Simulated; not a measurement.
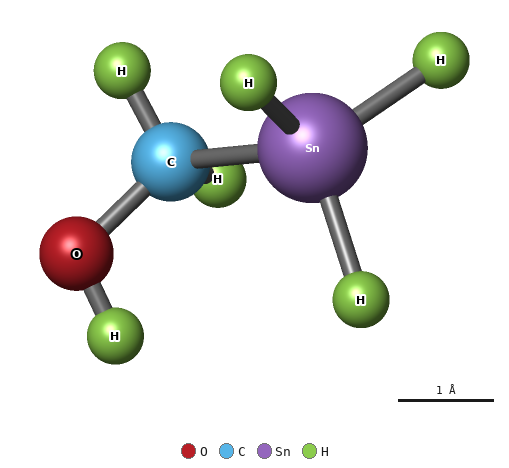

The starting structure (ball-and-stick view, seen at a tilt). Sticks mark near contacts. Bond lengths as drawn: C–H 1.09 to 1.10 Å, C–O 1.41 Å, C–Sn 2.17 Å, H–O 0.96 Å and H–Sn 1.71 Å.

## Molecular dynamics, with input and output: CH6OSn (part 1 of 2)

CH6OSn, computed with RKS PBE/def2-SVP.

The geometry comes from this level: PBE0-D4/def2-TZVP.

**What the program printed**
```
Functional definition: PBE
  name "PBE"
  cite "Perdew, Burke & Ernzerhof, Phys. Rev. Lett. 77, 3865 (1996) doi:10.1103/PhysRevLett.77.3865"
  parent pbe
  parameter kappa = 0.804
  parameter beta = 0.06672455060314922
  exchange = pbe_x(kappa = kappa, mu = beta*pi^2/3)
  correlation = pbe_c(beta = beta)
940 factors; their error is unknown
mean field evaluation 1: about -8998.7360 eV, gradient 5.4e1 eV
mean field evaluation 2: about -8973.6700 eV, gradient 1.2e2 eV
mean field evaluation 4: about -9005.1357 eV, gradient 1.1e1 eV
mean field evaluation 8: about -9005.3635 eV, gradient 1.1e-1 eV
mean field evaluation 16: about -9005.3400 eV, gradient 2.9e-5 eV
mean field -9005.33997662 eV, -330.9401401021 hartree, gradient 2.9e-5 eV, S^2 0.000000; 0 other end points of the search recorded, 0 dependent functions left out
the calculation of the forces begins
reference -9005.34001569 eV, -330.9401415380 hartree; 21, 21 occupied and 63, 63 virtual orbitals, 940 factors
md step     0: t =     0.00 fs  T =   700.0 K  F+E_penalty+E_count = -9005.33997662 eV  E_kin = 0.633374 eV  conserved = -9004.70660262 eV  (25 SCF iters)
these checks for a lower state are left out or cut short: starts, cluster_reference, orbital_swaps, neighbouring_geometries, increment
940 factors; their error is unknown
mean field -9005.29247340 eV, -330.9383943911 hartree, gradient 1.5e-5 eV, S^2 0.000000; 0 other end points of the search recorded, 0 dependent functions left out
the calculation of the forces begins
reference -9005.29251232 eV, -330.9383958211 hartree; 21, 21 occupied and 63, 63 virtual orbitals, 940 factors
md step     1: t =     1.00 fs  T =   651.5 K  F+E_penalty+E_count = -9005.29247340 eV  E_kin = 0.589494 eV  conserved = -9004.70297983 eV  (26 SCF iters)
[... from here on the SCF iterations and repeated set-up lines of each step are left out, up to the last step ...]
md step     2: t =     2.00 fs  T =   586.4 K  F+E_penalty+E_count = -9005.23321105 eV  E_kin = 0.530610 eV  conserved = -9004.70260087 eV  (26 SCF iters)
md step     3: t =     3.00 fs  T =   515.0 K  F+E_penalty+E_count = -9005.17000610 eV  E_kin = 0.465959 eV  conserved = -9004.70404741 eV  (26 SCF iters)
md step     4: t =     4.00 fs  T =   423.5 K  F+E_penalty+E_count = -9005.08588352 eV  E_kin = 0.383189 eV  conserved = -9004.70269419 eV  (27 SCF iters)
md step     5: t =     5.00 fs  T =   332.1 K  F+E_penalty+E_count = -9005.00046695 eV  E_kin = 0.300451 eV  conserved = -9004.70001574 eV  (27 SCF iters)
md step     6: t =     6.00 fs  T =   281.1 K  F+E_penalty+E_count = -9004.95344257 eV  E_kin = 0.254387 eV  conserved = -9004.69905593 eV  (27 SCF iters)
md step     7: t =     7.00 fs  T =   285.6 K  F+E_penalty+E_count = -9004.95912477 eV  E_kin = 0.258421 eV  conserved = -9004.70070363 eV  (27 SCF iters)
md step     8: t =     8.00 fs  T =   319.9 K  F+E_penalty+E_count = -9004.99250054 eV  E_kin = 0.289417 eV  conserved = -9004.70308328 eV  (27 SCF iters)
md step     9: t =     9.00 fs  T =   348.8 K  F+E_penalty+E_count = -9005.01883180 eV  E_kin = 0.315644 eV  conserved = -9004.70318822 eV  (27 SCF iters)
md step    10: t =    10.00 fs  T =   366.9 K  F+E_penalty+E_count = -9005.03462674 eV  E_kin = 0.332020 eV  conserved = -9004.70260644 eV  (27 SCF iters)
md step    11: t =    11.00 fs  T =   376.9 K  F+E_penalty+E_count = -9005.04548638 eV  E_kin = 0.341052 eV  conserved = -9004.70443445 eV  (26 SCF iters)
md step    12: t =    12.00 fs  T =   359.0 K  F+E_penalty+E_count = -9005.02961819 eV  E_kin = 0.324813 eV  conserved = -9004.70480546 eV  (26 SCF iters)
md step    13: t =    13.00 fs  T =   311.5 K  F+E_penalty+E_count = -9004.98433313 eV  E_kin = 0.281890 eV  conserved = -9004.70244325 eV  (27 SCF iters)
md step    14: t =    14.00 fs  T =   270.0 K  F+E_penalty+E_count = -9004.94475942 eV  E_kin = 0.244313 eV  conserved = -9004.70044617 eV  (27 SCF iters)
md step    15: t =    15.00 fs  T =   266.6 K  F+E_penalty+E_count = -9004.94169965 eV  E_kin = 0.241232 eV  conserved = -9004.70046770 eV  (27 SCF iters)
md step    16: t =    16.00 fs  T =   300.5 K  F+E_penalty+E_count = -9004.97426840 eV  E_kin = 0.271890 eV  conserved = -9004.70237808 eV  (27 SCF iters)
md step    17: t =    17.00 fs  T =   342.1 K  F+E_penalty+E_count = -9005.01353453 eV  E_kin = 0.309549 eV  conserved = -9004.70398555 eV  (27 SCF iters)
md step    18: t =    18.00 fs  T =   369.8 K  F+E_penalty+E_count = -9005.03737109 eV  E_kin = 0.334596 eV  conserved = -9004.70277485 eV  (26 SCF iters)
md step    19: t =    19.00 fs  T =   397.4 K  F+E_penalty+E_count = -9005.06149196 eV  E_kin = 0.359570 eV  conserved = -9004.70192220 eV  (27 SCF iters)
md step    20: t =    20.00 fs  T =   430.8 K  F+E_penalty+E_count = -9005.09431391 eV  E_kin = 0.389838 eV  conserved = -9004.70447595 eV  (27 SCF iters)
md step    21: t =    21.00 fs  T =   436.6 K  F+E_penalty+E_count = -9005.10039668 eV  E_kin = 0.395075 eV  conserved = -9004.70532135 eV  (27 SCF iters)
md step    22: t =    22.00 fs  T =   402.4 K  F+E_penalty+E_count = -9005.06671721 eV  E_kin = 0.364129 eV  conserved = -9004.70258822 eV  (28 SCF iters)
md step    23: t =    23.00 fs  T =   367.2 K  F+E_penalty+E_count = -9005.03221590 eV  E_kin = 0.332276 eV  conserved = -9004.69993945 eV  (28 SCF iters)
md step    24: t =    24.00 fs  T =   370.7 K  F+E_penalty+E_count = -9005.03601457 eV  E_kin = 0.335400 eV  conserved = -9004.70061497 eV  (28 SCF iters)
md step    25: t =    25.00 fs  T =   402.8 K  F+E_penalty+E_count = -9005.06830029 eV  E_kin = 0.364474 eV  conserved = -9004.70382628 eV  (28 SCF iters)
md step    26: t =    26.00 fs  T =   417.2 K  F+E_penalty+E_count = -9005.08266202 eV  E_kin = 0.377447 eV  conserved = -9004.70521550 eV  (28 SCF iters)
md step    27: t =    27.00 fs  T =   395.1 K  F+E_penalty+E_count = -9005.06005840 eV  E_kin = 0.357457 eV  conserved = -9004.70260162 eV  (27 SCF iters)
md step    28: t =    28.00 fs  T =   370.6 K  F+E_penalty+E_count = -9005.03640797 eV  E_kin = 0.335307 eV  conserved = -9004.70110067 eV  (27 SCF iters)
md step    29: t =    29.00 fs  T =   363.6 K  F+E_penalty+E_count = -9005.03251142 eV  E_kin = 0.328971 eV  conserved = -9004.70354083 eV  (27 SCF iters)
these checks for a lower state are left out or cut short: starts, cluster_reference, orbital_swaps, neighbouring_geometries, increment
940 factors; their error is unknown
mean field -9005.01683787 eV, -330.9282649720 hartree, gradient 1.7e-5 eV, S^2 0.000000; 0 other end points of the search recorded, 0 dependent functions left out
the calculation of the forces begins
reference -9005.01687797 eV, -330.9282664456 hartree; 21, 21 occupied and 63, 63 virtual orbitals, 940 factors
940 factors; their error is unknown
mean field evaluation 256: about -9005.0413 eV, gradient 3.0e-2 eV
mean field -9005.01683787 eV, -330.9282649720 hartree, gradient 1.7e-5 eV, S^2 0.000000; 1 other end points of the search recorded, 0 dependent functions left out
the calculation of the forces begins
reference -9005.01687797 eV, -330.9282664456 hartree; 21, 21 occupied and 63, 63 virtual orbitals, 940 factors
md step    30: t =    30.00 fs  T =   345.0 K  F+E_penalty+E_count = -9005.01683787 eV  E_kin = 0.312151 eV  conserved = -9004.70468664 eV  (26 SCF iters)
```

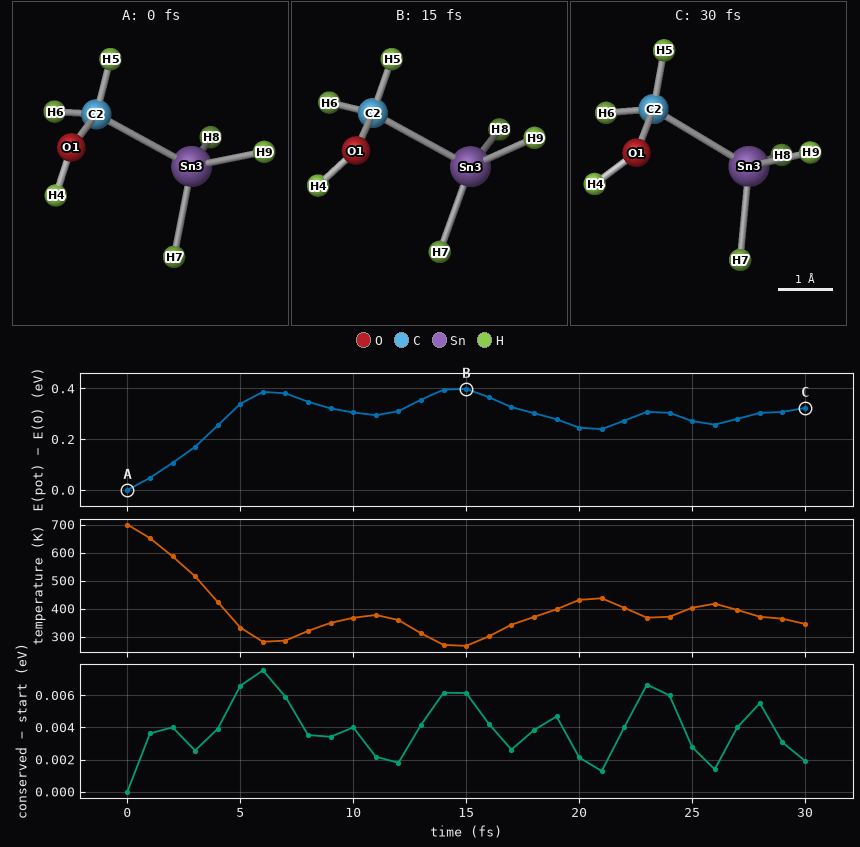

Frames of the molecular dynamics (ball-and-stick, seen at a tilt) above the curves, on which the letters mark them. The trajectory kept here has 31 frames over 30 fs. The temperature starts at 700 K, ranges from 267 to 700 K and averages 374 K over the second half. The potential energy ends 0.323 eV above its first value. The conserved quantity stays within 0.0075 eV. After an unweighted best fit of the last frame on the first, the root-mean-square displacement is 0.22 Å.

```
Total energy: -9005.01687797 eV, -330.9282664456 hartree
Atom 0 at    -1.393090     0.902792    -0.534786 Å, force     0.478068     0.605036     0.620084 eV/Å
Atom 1 at     0.073842     0.933711    -0.540784 Å, force    -1.283895     0.019646    -0.821682 eV/Å
Atom 2 at     0.515987    -0.833390     0.698972 Å, force     0.704763    -0.807304    -0.123795 eV/Å
Atom 3 at    -1.772532     0.588287    -1.379775 Å, force     0.599377    -0.005694     0.079379 eV/Å
Atom 4 at     0.471982     1.918274    -0.111128 Å, force    -0.469803    -0.958316    -0.338638 eV/Å
Atom 5 at     0.388098     0.819159    -1.603674 Å, force     0.507927     0.141848     0.280102 eV/Å
Atom 6 at    -0.504111    -2.203730     0.332889 Å, force    -0.011677     0.246399    -0.297628 eV/Å
Atom 7 at     2.152964    -1.634070     0.702239 Å, force    -0.637887     0.613327     0.100625 eV/Å
Atom 8 at    -0.090032    -0.379795     2.220888 Å, force     0.113127     0.145058     0.501552 eV/Å
Dipole moment:     0.070745     0.147688    -0.424635 e Å
```

**Trajectory as extended XYZ (Å, eV, eV/Å), 31 frames, from step=0 to step=30**
```
9
Properties=species:S:1:pos:R:3:forces:R:3 step=0 time_fs=0.0 energy=-9005.33998 temperature=700.0
O    -1.4122    1.0409   -0.6293    0.0017   0.6351   0.4466
C    -0.0137    0.8688   -0.5201   -0.6247  -0.1312  -0.0817
Sn    0.5245   -0.8436    0.7074    0.1043  -0.0513   0.0616
H    -1.7817    0.2867   -1.0946   -0.2018  -0.5838  -0.3667
H     0.3752    1.7684   -0.0417    0.2775   0.4714   0.2695
H     0.4704    0.7855   -1.5002    0.3851  -0.0582  -0.5214
H    -0.4059   -2.1702    0.1499   -0.1613  -0.2143  -0.0837
H     2.1856   -1.2278    0.5653    0.3021  -0.1044  -0.0026
H     0.1462   -0.5549    2.3464   -0.0830   0.0368   0.2783
9
Properties=species:S:1:pos:R:3:forces:R:3 step=1 time_fs=1.0 energy=-9005.29247 temperature=651.5
O    -1.4045    1.0326   -0.6255   -0.1366   1.3803   0.9735
C    -0.0145    0.8697   -0.5209   -0.5930  -0.5663  -0.4747
Sn    0.5240   -0.8435    0.7070   -0.2693   0.0502   0.4253
H    -1.7930    0.3186   -1.1102   -0.3804  -1.1749  -0.7585
H     0.3727    1.7520   -0.0353    0.4089   0.8420   0.4258
H     0.4439    0.8068   -1.5182    0.5057  -0.0963  -0.3620
H    -0.4274   -2.1542    0.1152   -0.0639  -0.1317   0.0356
H     2.1733   -1.2018    0.5846    0.5573  -0.2108  -0.0337
H     0.1643   -0.5175    2.3858   -0.0288  -0.0924  -0.2313
9
Properties=species:S:1:pos:R:3:forces:R:3 step=2 time_fs=2.0 energy=-9005.23321 temperature=586.4
O    -1.3968    1.0252   -0.6210   -0.6555   1.3869   1.0351
C    -0.0159    0.8701   -0.5221   -0.3189  -0.6937  -0.8589
Sn    0.5235   -0.8435    0.7066   -0.5571   0.1169   0.6849
H    -1.8079    0.3393   -1.1331   -0.2012  -1.0394  -0.6895
H     0.3740    1.7436   -0.0248    0.4033   0.8994   0.4104
H     0.4222    0.8272   -1.5397    0.5462  -0.1176  -0.0411
H    -0.4494   -2.1394    0.0807    0.0437  -0.0437   0.1572
H     2.1664   -1.1778    0.6036    0.7417  -0.2956  -0.0547
H     0.1821   -0.4809    2.4230   -0.0023  -0.2133  -0.6434
9
Properties=species:S:1:pos:R:3:forces:R:3 step=3 time_fs=3.0 energy=-9005.17001 temperature=515.0
O    -1.3895    1.0186   -0.6159   -1.5012   0.8549   0.6440
C    -0.0175    0.8700   -0.5240    0.1540  -0.4804  -1.0885
Sn    0.5230   -0.8434    0.7063   -0.7086   0.1521   0.8345
H    -1.8247    0.3500   -1.1626    0.2979  -0.3885  -0.1869
H     0.3793    1.7439   -0.0103    0.2517   0.6311   0.2059
H     0.4058    0.8465   -1.5615    0.5462  -0.1347   0.3265
H    -0.4711   -2.1250    0.0478    0.1485   0.0333   0.2719
H     2.1666   -1.1566    0.6221    0.8125  -0.3514  -0.0665
H     0.1998   -0.4465    2.4540   -0.0009  -0.3165  -0.9409
9
Properties=species:S:1:pos:R:3:forces:R:3 step=4 time_fs=4.0 energy=-9005.08588 temperature=423.5
O    -1.3832    1.0125   -0.6105   -2.3398   0.2875   0.1350
C    -0.0190    0.8695   -0.5268    0.6975  -0.0667  -1.1237
Sn    0.5224   -0.8434    0.7060   -0.7037   0.1655   0.8909
H    -1.8386    0.3570   -1.1939    0.8175   0.2634   0.4017
H     0.3869    1.7501    0.0061    0.0220   0.1908  -0.1037
H     0.3946    0.8644   -1.5803    0.5341  -0.1538   0.6306
H    -0.4913   -2.1103    0.0175    0.2401   0.0884   0.3725
H     2.1745   -1.1387    0.6400    0.7511  -0.3772  -0.0730
H     0.2176   -0.4150    2.4760   -0.0189  -0.3978  -1.1304
9
Properties=species:S:1:pos:R:3:forces:R:3 step=5 time_fs=5.0 energy=-9005.00047 temperature=332.1
O    -1.3782    1.0066   -0.6049   -2.9027  -0.0309  -0.2180
C    -0.0199    0.8689   -0.5304    1.1749   0.3651  -0.9999
Sn    0.5217   -0.8433    0.7058   -0.5570   0.1695   0.8755
H    -1.8448    0.3665   -1.2213    1.1261   0.6228   0.7927
H     0.3948    1.7582    0.0215   -0.1964  -0.2334  -0.4033
H     0.3885    0.8809   -1.5930    0.5225  -0.1751   0.8026
H    -0.5092   -2.0948   -0.0092    0.3116   0.1164   0.4544
H     2.1897   -1.1245    0.6571    0.5720  -0.3781  -0.0793
H     0.2352   -0.3874    2.4872   -0.0508  -0.4562  -1.2247
9
Properties=species:S:1:pos:R:3:forces:R:3 step=6 time_fs=6.0 energy=-9004.95344 temperature=281.1
O    -1.3750    1.0007   -0.5995   -3.0853  -0.0512  -0.3023
C    -0.0198    0.8687   -0.5349    1.4964   0.6962  -0.7602
Sn    0.5210   -0.8432    0.7057   -0.3091   0.1746   0.8039
H    -1.8401    0.3820   -1.2412    1.1454   0.6372   0.8672
H     0.4008    1.7641    0.0331   -0.3438  -0.5233  -0.6132
H     0.3874    0.8957   -1.5980    0.5151  -0.1956   0.8133
H    -0.5242   -2.0781   -0.0316    0.3588   0.1162   0.5147
H     2.2103   -1.1139    0.6735    0.3153  -0.3629  -0.0892
H     0.2523   -0.3641    2.4867   -0.0930  -0.4912  -1.2342
9
Properties=species:S:1:pos:R:3:forces:R:3 step=7 time_fs=7.0 energy=-9004.95912 temperature=285.6
O    -1.3736    0.9947   -0.5943   -2.8718   0.2022  -0.0764
C    -0.0186    0.8690   -0.5400    1.6220   0.8750  -0.4346
Sn    0.5203   -0.8431    0.7057   -0.0082   0.1858   0.6818
H    -1.8245    0.4035   -1.2527    0.8739   0.3341   0.5809
H     0.4035    1.7650    0.0388   -0.3963  -0.6335  -0.6972
H     0.3912    0.9087   -1.5953    0.5134  -0.2116   0.6599
H    -0.5357   -2.0604   -0.0491    0.3801   0.0893   0.5521
H     2.2339   -1.1068    0.6891    0.0301  -0.3402  -0.1044
H     0.2685   -0.3455    2.4744   -0.1433  -0.5010  -1.1621
9
Properties=species:S:1:pos:R:3:forces:R:3 step=8 time_fs=8.0 energy=-9004.99250 temperature=319.9
O    -1.3740    0.9889   -0.5891   -2.3220   0.6623   0.4408
C    -0.0161    0.8700   -0.5454    1.5471   0.8792  -0.0602
Sn    0.5195   -0.8430    0.7057    0.3052   0.2020   0.5050
H    -1.8005    0.4283   -1.2587    0.3708  -0.2098  -0.0464
H     0.4024    1.7598    0.0378   -0.3500  -0.5533  -0.6421
H     0.4000    0.9196   -1.5862    0.5158  -0.2204   0.3655
H    -0.5436   -2.0418   -0.0613    0.3751   0.0382   0.5654
H     2.2578   -1.1029    0.7036   -0.2412  -0.3164  -0.1244
H     0.2833   -0.3317    2.4509   -0.2008  -0.4818  -1.0035
9
Properties=species:S:1:pos:R:3:forces:R:3 step=9 time_fs=9.0 energy=-9005.01883 temperature=348.8
O    -1.3758    0.9835   -0.5837   -1.6432   1.1219   1.0304
C    -0.0123    0.8717   -0.5509    1.3011   0.6974   0.2941
Sn    0.5188   -0.8429    0.7058    0.6053   0.2173   0.2627
H    -1.7730    0.4511   -1.2651   -0.1730  -0.7721  -0.7896
H     0.3979    1.7493    0.0307   -0.2110  -0.2857  -0.4463
H     0.4136    0.9284   -1.5736    0.5123  -0.2212  -0.0096
H    -0.5479   -2.0228   -0.0681    0.3440  -0.0345   0.5534
H     2.2794   -1.1021    0.7169   -0.4701  -0.2950  -0.1471
H     0.2962   -0.3225    2.4179   -0.2654  -0.4280  -0.7481
9
Properties=species:S:1:pos:R:3:forces:R:3 step=10 time_fs=10.0 energy=-9005.03463 temperature=366.9
O    -1.3786    0.9787   -0.5776   -1.1626   1.2247   1.2008
C    -0.0075    0.8739   -0.5561    0.9521   0.3484   0.5315
Sn    0.5181   -0.8427    0.7058    0.8797   0.2235  -0.0563
H    -1.7471    0.4664   -1.2791   -0.4574  -0.9807  -1.1444
H     0.3915    1.7361    0.0193    0.0011   0.1387  -0.1307
H     0.4322    0.9351   -1.5612    0.4784  -0.2166  -0.3612
H    -0.5489   -2.0041   -0.0695    0.2877  -0.1264   0.5158
H     2.2965   -1.1040    0.7289   -0.6418  -0.2779  -0.1700
H     0.3066   -0.3175    2.3776   -0.3371  -0.3336  -0.3856
```

Timing: the run behind this (9 atoms in its input) took 30 s (wall time) on 2 threads of Intel Xeon at 2.6 GHz. Launch command: `dft run in.yaml --threads 2 --pin off --events-out ev --progress --plain --max-ram 4352MiB`. The host was shared, so the time is rough. The program was a development build.
